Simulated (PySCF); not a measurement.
# From one method to the next for SbI⁺

What do other methods print for SbI⁺?

Method: each script names its method and basis; program: PySCF 2.14.0.

7 further runs of the same task are left out: 2 for a known fault of the program, 5 that didn't finish.

## 1. The starting structure

SbI⁺: 2 atoms, charge 1, spin multiplicity 2.

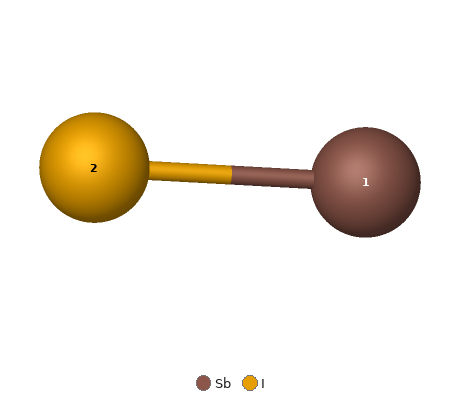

The starting geometry (antimony brown, iodine amber); atoms are numbered from 1 in the order of the file.

## 2. Base script

input.py

```python
from pyscf import gto, dft

mol = gto.M(
    atom='Sb 0 0 0; I 0 0 2.914',
    basis='lanl2dz',
    ecp={'Sb': 'lanl2dz', 'I': 'lanl2dz'},
    charge=1,
    spin=1,
    verbose=4,
)
mf = dft.UKS(mol, xc='m06')
mf.kernel()
mf.dip_moment()
print('orbital energies (hartree):', [e[max(0, n-3):n+3].round(4) for e, n in zip(mf.mo_energy, mol.nelec)])
```

On the command line:

```sh
$ OMP_NUM_THREADS=1 python input.py
```

Its log is not repeated here.

Base result: E(SCF) = -16.422731 Eh, 12 cycles, ⟨S²⟩ = 0.785.

The bond length is a typed value, not an optimised one. The dipole of an ion depends on the origin.

## 3. Revtpss

Variant 1 changes functional: m06 → revtpss.

input.py: that of step 2 with these lines changed.

```diff
@@ -10,3 +10,3 @@
 )
-mf = dft.UKS(mol, xc='m06')
+mf = dft.UKS(mol, xc='revtpss')
 mf.kernel()
```

On the command line:

```sh
$ OMP_NUM_THREADS=1 python input.py
```

The program printed:

```text
PySCF version 2.14.0

[INPUT] verbose = 4
[INPUT] num. atoms = 2
[INPUT] num. electrons = 11
[INPUT] charge = 1
[INPUT] spin (= nelec alpha-beta = 2S) = 1
[INPUT] symmetry False subgroup None
[INPUT] Mole.unit = angstrom
[INPUT] Symbol           X                Y                Z      unit          X                Y                Z       unit  Magmom
[INPUT]  1 Sb     0.000000000000   0.000000000000   0.000000000000 AA    0.000000000000   0.000000000000   0.000000000000 Bohr   0.0
[INPUT]  2 I      0.000000000000   0.000000000000   2.914000000000 AA    0.000000000000   0.000000000000   5.506661926983 Bohr   0.0

nuclear repulsion = 6.35593767405628
number of shells = 8
number of NR pGTOs = 24
number of NR cGTOs = 16
basis = lanl2dz
ecp = {'Sb': 'lanl2dz', 'I': 'lanl2dz'}

******** <class 'pyscf.dft.uks.UKS'> ********
method = UKS
initial guess = minao
damping factor = 0
level_shift factor = 0
DIIS = <class 'pyscf.scf.diis.CDIIS'>
diis_start_cycle = 1
diis_space = 8
diis_damp = 0
SCF conv_tol = 1e-09
SCF conv_tol_grad = None
SCF max_cycles = 50
direct_scf = True
direct_scf_tol = 1e-13
number electrons alpha = 6  beta = 5
XC library pyscf.dft.libxc version 7.0.0
    S. Lehtola, C. Steigemann, M. J.T. Oliveira, and M. A.L. Marques.,  SoftwareX 7, 1–5 (2018)
XC functionals = revtpss
    J. P. Perdew, A. Ruzsinszky, G. I. Csonka, L. A. Constantin, and J. Sun.,  Phys. Rev. Lett. 103, 026403 (2009)
    J. P. Perdew, A. Ruzsinszky, G. I. Csonka, L. A. Constantin, and J. Sun.,  Phys. Rev. Lett. 106, 179902 (2011)
    J. P. Perdew, A. Ruzsinszky, G. I. Csonka, L. A. Constantin, and J. Sun.,  Phys. Rev. Lett. 103, 026403 (2009)
    J. P. Perdew, A. Ruzsinszky, G. I. Csonka, L. A. Constantin, and J. Sun.,  Phys. Rev. Lett. 106, 179902 (2011)
radial grids:
    Treutler-Ahlrichs [JCP 102, 346 (1995); DOI:10.1063/1.469408] (M4) radial grids

becke partition: Becke, JCP 88, 2547 (1988); DOI:10.1063/1.454033
pruning grids: <function nwchem_prune>
grids dens level: 3
symmetrized grids: False
atomic radii adjust function: <function treutler_atomic_radii_adjust>
small_rho_cutoff = 0
Set gradient conv threshold to 3.16228e-05
tot grids = 43920
init E= -8.06827047675222

[... the frontier-level lines of each cycle are left out ...]

cycle= 1 E= -16.2947749802249  delta_E= -8.23  |g|= 0.387  |ddm|= 3.29
cycle= 2 E= -16.2214109985742  delta_E= 0.0734  |g|= 0.376  |ddm|= 1.32
cycle= 3 E= -15.1549328364862  delta_E= 1.07  |g|= 0.941  |ddm|= 1.58
cycle= 4 E= -16.3686762057059  delta_E= -1.21  |g|= 0.305  |ddm|= 0.851
cycle= 5 E= -16.2681767209855  delta_E=  0.1  |g|= 0.432  |ddm|= 0.156
cycle= 6 E= -16.4627951037483  delta_E= -0.195  |g|= 0.0751  |ddm|= 0.41
cycle= 7 E= -16.4695991741679  delta_E= -0.0068  |g|= 0.0167  |ddm|= 0.122
cycle= 8 E= -16.4701736335177  delta_E= -0.000574  |g|= 0.00522  |ddm|= 0.0386
cycle= 9 E= -16.4705371556898  delta_E= -0.000364  |g|= 0.00543  |ddm|= 0.0651
cycle= 10 E= -16.4706500706771  delta_E= -0.000113  |g|= 0.0121  |ddm|= 0.106
cycle= 11 E= -16.4707166921378  delta_E= -6.66e-05  |g|= 0.00755  |ddm|= 0.0534
cycle= 12 E= -16.4708128980499  delta_E= -9.62e-05  |g|= 0.00468  |ddm|= 0.0599
cycle= 13 E= -16.4708388891735  delta_E= -2.6e-05  |g|= 0.00236  |ddm|= 0.022
cycle= 14 E= -16.4708471453458  delta_E= -8.26e-06  |g|= 0.000621  |ddm|= 0.00552
cycle= 15 E= -16.4708477519565  delta_E= -6.07e-07  |g|= 1.3e-05  |ddm|= 0.00187
cycle= 16 E= -16.4708477522204  delta_E= -2.64e-10  |g|= 1.19e-06  |ddm|= 3.77e-05
Extra cycle  E= -16.4708477521632  delta_E= 5.72e-11  |g|= 6.68e-06  |ddm|= 1.15e-05
converged SCF energy = -16.4708477521632  <S^2> = 0.84016936  2S+1 = 2.0882235

WARN: System has nonzero charge 1; the dipole moment is origin-dependent.
Location of origin: [0. 0. 0.]

Dipole moment(X, Y, Z, Debye):  0.00000, -0.00000,  3.23228
orbital energies (hartree): [array([-0.4791, -0.4759, -0.4312, -0.4236, -0.3499,  0.0724]), array([-0.5139, -0.4817, -0.4634, -0.3976, -0.37  , -0.3383])]
```

Run time: 4.7 s. Hardware: 1 thread of Arm Neoverse V1, shared host.

Outcome: E(SCF) = -16.470848 Eh, ⟨S²⟩ = 0.840.

## 4. ROKS

Variant 2 changes SCF type: UKS → ROKS.

input.py

```python
from pyscf import gto, dft

mol = gto.M(
    atom='Sb 0 0 0; I 0 0 2.914',
    basis='lanl2dz',
    ecp={'Sb': 'lanl2dz', 'I': 'lanl2dz'},
    charge=1,
    spin=1,
    verbose=4,
)
mf = dft.ROKS(mol, xc='m06')
mf.kernel()
mf.dip_moment()
print('orbital energies (hartree):', mf.mo_energy[..., max(0, mol.nelec[1]-3):mol.nelec[0]+3].round(4))
```

On the command line:

```sh
$ OMP_NUM_THREADS=1 python input.py
```

The program printed (excerpt; [...] marks lines left out):

```text
[lines on the frontier levels of each cycle are left out]
[... 20 set-up lines left out, the same as in an earlier log ...]
******** <class 'pyscf.dft.roks.ROKS'> ********
method = ROKS
[... 12 set-up lines left out, the same as in an earlier log ...]
num. doubly occ = 5  num. singly occ = 1
[... 2 set-up lines left out, the same as in an earlier log ...]
XC functionals = m06
    Y. Zhao and D. G. Truhlar.,  Theor. Chem. Acc. 120, 215 (2008)
    Y. Zhao and D. G. Truhlar.,  Theor. Chem. Acc. 120, 215 (2008)
[... 11 set-up lines left out, the same as in an earlier log ...]
init E= -7.9880381678989

cycle= 1 E= -16.2323356807398  delta_E= -8.24  |g|= 0.538  |ddm|= 3.36
cycle= 2 E= -16.3992233425087  delta_E= -0.167  |g|= 0.201  |ddm|= 1.22
cycle= 3 E= -16.2204456341164  delta_E= 0.179  |g|= 0.588  |ddm|= 0.609
cycle= 4 E= -16.421709366988  delta_E= -0.201  |g|= 0.00827  |ddm|= 0.469
cycle= 5 E= -16.4217979477368  delta_E= -8.86e-05  |g|= 0.00921  |ddm|= 0.0319
cycle= 6 E= -16.4218519563328  delta_E= -5.4e-05  |g|= 0.00376  |ddm|= 0.014
cycle= 7 E= -16.42186339952  delta_E= -1.14e-05  |g|= 0.000324  |ddm|= 0.00498
cycle= 8 E= -16.4218636575398  delta_E= -2.58e-07  |g|= 9.19e-05  |ddm|= 0.00146
cycle= 9 E= -16.4218636612526  delta_E= -3.71e-09  |g|= 8.52e-05  |ddm|= 0.000208
cycle= 10 E= -16.4218636671359  delta_E= -5.88e-09  |g|= 9.46e-06  |ddm|= 0.000149
cycle= 11 E= -16.4218636680674  delta_E= -9.32e-10  |g|= 5.25e-06  |ddm|= 0.000133
Extra cycle  E= -16.4218636688687  delta_E= -8.01e-10  |g|= 5.27e-06  |ddm|= 0.00012
converged SCF energy = -16.4218636688687

WARN: System has nonzero charge 1; the dipole moment is origin-dependent.
Location of origin: [0. 0. 0.]

Dipole moment(X, Y, Z, Debye):  0.00000,  0.00000,  2.93633
orbital energies (hartree): [-0.5402 -0.5022 -0.5007 -0.4131 -0.393  -0.3219  0.0726]
```

It took 2.1 s on 1 thread of Arm Neoverse V1, shared host.

Outcome: E(SCF) = -16.421864 Eh (+0.0236 eV from the base), 11 cycles.

## 5. CASSCF (ROHF)

Variant 3 changes step after the SCF: none → casscf; SCF type: UKS → ROHF; functional: m06 → none (Hartree–Fock); active space: none → 7 electrons in 5 orbitals.

input.py

```python
from pyscf import gto, scf, mcscf

mol = gto.M(
    atom='Sb 0 0 0; I 0 0 2.914',
    basis='lanl2dz',
    ecp={'Sb': 'lanl2dz', 'I': 'lanl2dz'},
    charge=1,
    spin=1,
    verbose=4,
)
mf = scf.ROHF(mol)
mf.kernel()
mc = mcscf.CASSCF(mf, 5, 7)
mc.kernel()
mc.analyze()
mf.dip_moment()
print('orbital energies (hartree):', mf.mo_energy[..., max(0, mol.nelec[1]-3):mol.nelec[0]+3].round(4))
```

On the command line:

```sh
$ OMP_NUM_THREADS=1 python input.py
```

The program printed:

```text
[... 20 set-up lines left out, the same as in an earlier log ...]
******** <class 'pyscf.scf.rohf.ROHF'> ********
method = ROHF
[... 14 set-up lines left out, the same as in an earlier log ...]
init E= -7.18003903787562

WARN: HOMO 0.0106431551843875 >= LUMO 0.0106431551843874

cycle= 1 E= -16.0074680036466  delta_E= -8.83  |g|= 0.49  |ddm|= 3.08
  HOMO = -0.476086015673461  LUMO = -0.371879236709176  gap/eV = 2.83561
cycle= 2 E= -15.9524962984527  delta_E= 0.055  |g|= 0.432  |ddm|= 0.878
  HOMO = -0.425494197225236  LUMO = -0.286702769756489  gap/eV = 3.77671
cycle= 3 E= -16.0816535574102  delta_E= -0.129  |g|= 0.141  |ddm|= 0.589
  HOMO = -0.420843744139787  LUMO = -0.296205602242279  gap/eV = 3.39158
cycle= 4 E= -16.0964182064288  delta_E= -0.0148  |g|= 0.0428  |ddm|= 0.137
  HOMO = -0.409047949954547  LUMO = -0.297271893490336  gap/eV = 3.04158
cycle= 5 E= -16.1005974963655  delta_E= -0.00418  |g|= 0.0214  |ddm|= 0.113
  HOMO = -0.41373892046477  LUMO = -0.297576591852607  gap/eV = 3.16094
cycle= 6 E= -16.101428574286  delta_E= -0.000831  |g|= 0.00465  |ddm|= 0.0567
  HOMO = -0.4094638305139  LUMO = -0.295912023953325  gap/eV = 3.08990
cycle= 7 E= -16.1014864728991  delta_E= -5.79e-05  |g|= 0.00216  |ddm|= 0.0143
  HOMO = -0.410567556797423  LUMO = -0.295795467709793  gap/eV = 3.12311
cycle= 8 E= -16.1015057957589  delta_E= -1.93e-05  |g|= 0.000996  |ddm|= 0.00968
  HOMO = -0.410577441007452  LUMO = -0.295495975772133  gap/eV = 3.13153
cycle= 9 E= -16.1015094966855  delta_E= -3.7e-06  |g|= 0.000311  |ddm|= 0.0056
  HOMO = -0.410607651736985  LUMO = -0.295544877715601  gap/eV = 3.13102
cycle= 10 E= -16.1015097016687  delta_E= -2.05e-07  |g|= 0.000137  |ddm|= 0.0016
  HOMO = -0.410624266115909  LUMO = -0.295532820024428  gap/eV = 3.13180
cycle= 11 E= -16.1015097487528  delta_E= -4.71e-08  |g|= 1.04e-05  |ddm|= 0.000515
  HOMO = -0.410625156766445  LUMO = -0.29553383561109  gap/eV = 3.13179
cycle= 12 E= -16.1015097490036  delta_E= -2.51e-10  |g|= 1.38e-06  |ddm|= 3.92e-05
  HOMO = -0.410624761112542  LUMO = -0.295533464396462  gap/eV = 3.13179
Extra cycle  E= -16.1015097490072  delta_E= -3.6e-12  |g|= 4.86e-07  |ddm|= 3.49e-06
converged SCF energy = -16.1015097490072

******** <class 'pyscf.mcscf.mc1step.CASSCF'> ********
CAS (4e+3e, 5o), ncore = 2, nvir = 9
max_cycle_macro = 50
max_cycle_micro = 4
conv_tol = 1e-07
conv_tol_grad = None
orbital rotation max_stepsize = 0.02
orbital rotation threshold for CI restart = 0.01
augmented hessian ah_max_cycle = 30
augmented hessian ah_conv_tol = 1e-12
augmented hessian ah_linear dependence = 1e-14
augmented hessian ah_level shift = 1e-08
augmented hessian ah_start_tol = 2.5
augmented hessian ah_start_cycle = 3
augmented hessian ah_grad_trust_region = 3
kf_trust_region = 3
kf_interval = 4
ci_response_space = 4
ci_grad_trust_region = 3
with_dep4 0
natorb = False
canonicalization = True
sorting_mo_energy = False
ao2mo_level = 2
internal_rotation = False
******** <class 'pyscf.fci.direct_spin1.FCISolver'> ********
max. cycles = 50
conv_tol = 1e-08
davidson only = False
linear dependence = 1e-12
level shift = 0.001
max iter space = 12
nroots = 1
pspace_size = 400
spin = None
CASCI E = -16.1064972769693  S^2 = 0.7500000
Set conv_tol_grad to 0.000316228
macro iter   1 ( 21 JK    4 micro), CASSCF E = -16.1088881517259  dE = -2.39087476e-03  S^2 = 0.7500000
               |grad[o]|=0.0341  |grad[c]|=0.0127  |ddm|=0.0254  |maxRot[o]|=0.314
macro iter   2 ( 21 JK    4 micro), CASSCF E = -16.1113102989149  dE = -2.42214719e-03  S^2 = 0.7500000
               |grad[o]|=0.0331  |grad[c]|=0.0141  |ddm|=0.029  |maxRot[o]|=0.159
macro iter   3 ( 21 JK    4 micro), CASSCF E = -16.1141129623190  dE = -2.80266340e-03  S^2 = 0.7500000
               |grad[o]|=0.0322  |grad[c]|=0.019  |ddm|=0.0606  |maxRot[o]|=0.159
macro iter   4 ( 21 JK    4 micro), CASSCF E = -16.1170966022703  dE = -2.98363995e-03  S^2 = 0.7500000
               |grad[o]|=0.031  |grad[c]|=0.0096  |ddm|=0.116  |maxRot[o]|=0.159
macro iter   5 ( 21 JK    4 micro), CASSCF E = -16.1211804117359  dE = -4.08380947e-03  S^2 = 0.7500000
               |grad[o]|=0.033  |grad[c]|=0.00941  |ddm|=0.193  |maxRot[o]|= 0.16
macro iter   6 ( 21 JK    4 micro), CASSCF E = -16.1246425660269  dE = -3.46215429e-03  S^2 = 0.7500000
               |grad[o]|=0.0352  |grad[c]|=0.0111  |ddm|=0.192  |maxRot[o]|=0.136
macro iter   7 ( 20 JK    4 micro), CASSCF E = -16.1257276034273  dE = -1.08503740e-03  S^2 = 0.7500000
               |grad[o]|=0.0229  |grad[c]|=0.00416  |ddm|=0.0859  |maxRot[o]|=0.0632
macro iter   8 ( 21 JK    4 micro), CASSCF E = -16.1258074702452  dE = -7.98668178e-05  S^2 = 0.7500000
               |grad[o]|=0.00616  |grad[c]|=0.00355  |ddm|=0.0178  |maxRot[o]|=0.074
macro iter   9 ( 21 JK    4 micro), CASSCF E = -16.1258153171757  dE = -7.84693056e-06  S^2 = 0.7500000
               |grad[o]|=0.00223  |grad[c]|=0.0021  |ddm|=0.00496  |maxRot[o]|=0.015
macro iter  10 ( 17 JK    4 micro), CASSCF E = -16.1258463619987  dE = -3.10448229e-05  S^2 = 0.7500000
               |grad[o]|=0.000834  |grad[c]|=0.00206  |ddm|=0.00108  |maxRot[o]|=0.0699
macro iter  11 (  6 JK    2 micro), CASSCF E = -16.1258576681602  dE = -1.13061615e-05  S^2 = 0.7500000
               |grad[o]|=0.000336  |grad[c]|=0.000804  |ddm|=0.000287  |maxRot[o]|= 0.05
macro iter  12 (  4 JK    1 micro), CASSCF E = -16.1258605649980  dE = -2.89683783e-06  S^2 = 0.7500000
               |grad[o]|=0.000159  |grad[c]|=0.000647  |ddm|=0.000315  |maxRot[o]|=0.0381
macro iter  13 (  3 JK    1 micro), CASSCF E = -16.1258606018296  dE = -3.68316364e-08  S^2 = 0.7500000
               |grad[o]|=4.39e-05  |grad[c]|=5.27e-05  |ddm|=0.00011  |maxRot[o]|=0.00347
1-step CASSCF converged in  13 macro (218 JK  44 micro) steps
CASSCF canonicalization
Density matrix diagonal elements [1.9949143  1.97723225 1.46970505 1.02141635 0.53673206]
CASSCF energy = -16.1258606018296
CASCI E = -16.1258606018296  E(CI) = -9.68838911139965  S^2 = 0.7500000
Natural occ [1.99491441 1.97723314 1.62098336 1.02141545 0.38545364]
Natural orbital (expansion on meta-Lowdin AOs) in CAS space
               #1        #2        #3        #4        #5
0 Sb 5s          0.81813   0.00000   0.00008  -0.00000  -0.00009
0 Sb 6s          0.47577   0.00000   0.00007  -0.00000  -0.00006
0 Sb 5px         0.00004   0.16677  -0.21722   0.86641  -0.29056
0 Sb 5py        -0.00009   0.06888   0.52593   0.35784   0.70350
0 Sb 5pz        -0.19275  -0.00000  -0.00072  -0.00000  -0.00049
0 Sb 6px         0.00002   0.07916  -0.08007   0.26450  -0.08517
0 Sb 6py        -0.00004   0.03269   0.19387   0.10924   0.20621
0 Sb 6pz        -0.07560  -0.00000  -0.00017  -0.00000  -0.00012
1 I 5s          -0.17916  -0.00000   0.00010   0.00000   0.00004
1 I 6s          -0.04556  -0.00000   0.00007   0.00000   0.00001
1 I 5px          0.00013   0.85606  -0.28545  -0.17816   0.22722
1 I 5py         -0.00031   0.35357   0.69113  -0.07358  -0.55014
1 I 5pz          0.16513   0.00000   0.00074  -0.00000  -0.00074
1 I 6px          0.00005   0.29556  -0.10320  -0.04369   0.04918
1 I 6py         -0.00012   0.12207   0.24986  -0.01804  -0.11907
1 I 6pz         -0.00088   0.00000   0.00019  -0.00000  -0.00017
<mo_coeff-mcscf|mo_coeff-hf>  1      1        0.99725671
<mo_coeff-mcscf|mo_coeff-hf>  2      2        0.41974714
<mo_coeff-mcscf|mo_coeff-hf>  2      3       -0.88016958
<mo_coeff-mcscf|mo_coeff-hf>  3      2        0.90497440
<mo_coeff-mcscf|mo_coeff-hf>  3      3        0.41043713
<mo_coeff-mcscf|mo_coeff-hf>  4      4        0.99989284
<mo_coeff-mcscf|mo_coeff-hf>  5      5        0.99928407
<mo_coeff-mcscf|mo_coeff-hf>  6      6        0.99973312
<mo_coeff-mcscf|mo_coeff-hf>  7      7        0.99534865
<mo_coeff-mcscf|mo_coeff-hf>  8      8        0.97124232
<mo_coeff-mcscf|mo_coeff-hf>  9      10       0.99792236
<mo_coeff-mcscf|mo_coeff-hf>  10     9        0.99605369
<mo_coeff-mcscf|mo_coeff-hf>  11     11       0.99789923
<mo_coeff-mcscf|mo_coeff-hf>  12     12       0.99472407
<mo_coeff-mcscf|mo_coeff-hf>  13     13       0.99805477
<mo_coeff-mcscf|mo_coeff-hf>  14     14       0.99840736
<mo_coeff-mcscf|mo_coeff-hf>  15     15       0.99964943
<mo_coeff-mcscf|mo_coeff-hf>  16     16       0.99964992
** Largest CI components **
  [alpha occ-orbitals] [beta occ-orbitals]            CI coefficient
  [0 1 2 3]            [0 1 2]                        -0.706000302673
  [0 1 2 3]            [0 2 3]                         0.103047322176
  [0 1 2 3]            [0 1 4]                        -0.306472949961
  [0 1 2 4]            [0 1 3]                         0.229805005947
  [0 1 3 4]            [0 1 2]                         0.536287825424
  [0 1 3 4]            [0 1 4]                        -0.205425106137
 ** Mulliken pop on meta-lowdin orthogonal AOs  **
 ** Mulliken pop  **
pop of  0 Sb 5s           1.48143
pop of  0 Sb 6s           0.49556
pop of  0 Sb 5px          0.93076
pop of  0 Sb 5py          0.77931
pop of  0 Sb 5pz          0.46957
pop of  0 Sb 6px          0.09703
pop of  0 Sb 6py          0.09162
pop of  0 Sb 6pz          0.03378
pop of  1 I 5s            1.69847
pop of  1 I 6s            0.26754
pop of  1 I 5px           1.63340
pop of  1 I 5py           1.14365
pop of  1 I 5pz           1.42206
pop of  1 I 6px           0.19286
pop of  1 I 6py           0.13646
pop of  1 I 6pz           0.12650
 ** Mulliken atomic charges  **
charge of    0Sb =      0.62093
charge of    1I =      0.37907
Mulliken spin population analysis on meta-Lowdin AOs:
 ** Mulliken pop on meta-lowdin orthogonal AOs  **
 ** Mulliken pop  **
pop of  0 Sb 5s          -0.00000
pop of  0 Sb 6s          -0.00000
pop of  0 Sb 5px          0.69463
pop of  0 Sb 5py          0.36702
pop of  0 Sb 5pz          0.00000
pop of  0 Sb 6px          0.06518
pop of  0 Sb 6py          0.03756
pop of  0 Sb 6pz          0.00000
pop of  1 I 5s            0.00000
pop of  1 I 6s            0.00000
pop of  1 I 5px           0.01687
pop of  1 I 5py          -0.16988
pop of  1 I 5pz          -0.00000
pop of  1 I 6px           0.00153
pop of  1 I 6py          -0.01290
pop of  1 I 6pz          -0.00000
 ** Mulliken atomic charges  **
charge of    0Sb =      3.83561
charge of    1I =      7.16439
spop of 0 Sb 5s        -0.00000
spop of 0 Sb 6s        -0.00000
spop of 0 Sb 5px        0.69463
spop of 0 Sb 5py        0.36702
spop of 0 Sb 5pz        0.00000
spop of 0 Sb 6px        0.06518
spop of 0 Sb 6py        0.03756
spop of 0 Sb 6pz        0.00000
spop of 1 I 5s          0.00000
spop of 1 I 6s          0.00000
spop of 1 I 5px         0.01687
spop of 1 I 5py        -0.16988
spop of 1 I 5pz        -0.00000
spop of 1 I 6px         0.00153
spop of 1 I 6py        -0.01290
spop of 1 I 6pz        -0.00000
Mulliken atomic spins:
spin of  0Sb =      1.16439
spin of  1I =     -0.16439

WARN: System has nonzero charge 1; the dipole moment is origin-dependent.
Location of origin: [0. 0. 0.]

Dipole moment(X, Y, Z, Debye):  0.00000,  0.00000,  1.17768
orbital energies (hartree): [-0.598  -0.5771 -0.5713 -0.4106 -0.2955 -0.2237  0.1928]
```

Run time: 1.8 s. Hardware: 1 thread of Arm Neoverse V1, shared host.

Result: E(SCF) = -16.101510 Eh, 12 cycles, E(CAS) − E(SCF) = -0.02435 Eh.

Natural occupations of the active orbitals: 1.99, 1.98, 1.62, 1.02, 0.39. 2 lie more than 0.1 from a whole number, so several configurations matter.

## 6. All runs together

```csv
run,E(SCF) (hartree),from base (eV),cycles,"gap, α spin (eV)",after the SCF
base,-16.422731,0,12,1.59,n/a
revtpss,-16.470848,not comparable,16,0.21,n/a
ROKS,-16.421864,+0.0236,11,n/a,n/a
CASSCF (ROHF),-16.101510,not comparable,12,n/a,CASSCF correlation -0.663 eV
```

Wall time on 1 thread of Arm Neoverse V1, shared host, start-up included: base 2.7 s; revtpss 4.7 s; ROKS 2.1 s; CASSCF (ROHF) 1.8 s.

In words: The α-spin gap between the frontier levels is 0.2 eV with revtpss (0 % exact exchange) and 1.6 eV with m06 (27 %): exact exchange opens it. A lower total energy from another functional means nothing by itself.
